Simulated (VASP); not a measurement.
# LaTe₃: electron bands

LaTe₃, orthorhombic, space group Cmcm (No. 63), a = 4.368 Å, b = 26.805 Å and c = 4.372 Å. These bands were taken from a PBEsol calculation by VASP (7 × 7 × 7 k-points). Dots are the computed points. Zero is the Fermi level.

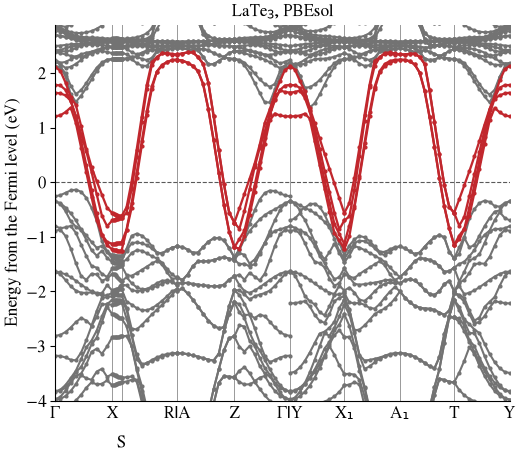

Four bands cross the Fermi level on these lines, so there is no gap. The lowest of them runs from −1.26 eV at S to 2.24 eV at R. Another, higher up, runs from −1.19 eV at Z to 2.24 eV at R. Spin–orbit coupling is left out; with Te in the crystal it would split and shift some of these bands, gaps included.

The run (VASP, SCF and bands, PBEsol, LaTe3, 8 atoms, k-mesh 7×7×7, cutoff 400 eV) took 2 min on 8 MPI ranks of Intel Xeon 6975P-C (Granite Rapids), shared host.
